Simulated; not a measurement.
# Which transitions make the dielectric constant of ZnS?

Wurtzite-2H (ZnS), space group P6₃mc (No. 186), with a = 3.811 Å and c = 6.234 Å. The response was computed with PBE, for independent particles, on a mesh of 9 × 9 × 4 k-points, with Gaussian lines of 0.17 eV full width. The field points across the optic axis.

All transitions between bands add to the electrons' share of the dielectric constant, ε∞, each weighted by the inverse of its energy.

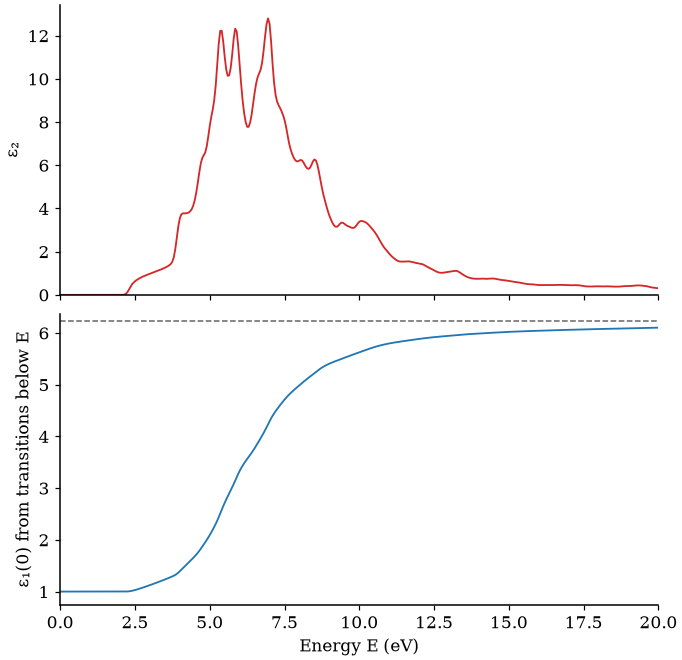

The lower curve adds up the transitions by ε₁(0) = 1 + (2/π) ∫ ε₂(E)/E dE, from zero to the energy on the axis. The dashed line marks where the run's own curve of ε₁ starts, 6.23. Half of what exceeds 1 is reached at 6.3 eV; transitions above 8 eV add 1.24. The integral ends at 6.10, so a small part comes from transitions beyond the plot. Weighted with E instead of 1/E, the same integral counts electrons: up to 20 eV it comes to 7.5 electrons for each ZnS.

Without local fields ε∞ as a rule comes out larger than with them. The attraction between electron and hole is left out; it would move strength to lower energies. Since PBE tends to underestimate gaps, a measured ε∞ is probably lower.

The run (SCF and optical response, PBE, ZnS, 4 atoms, k-mesh 7×7×4, cutoff 420 eV, dense mesh 9×9×4) took 79 s on 4 threads of Arm Neoverse V1, shared host.
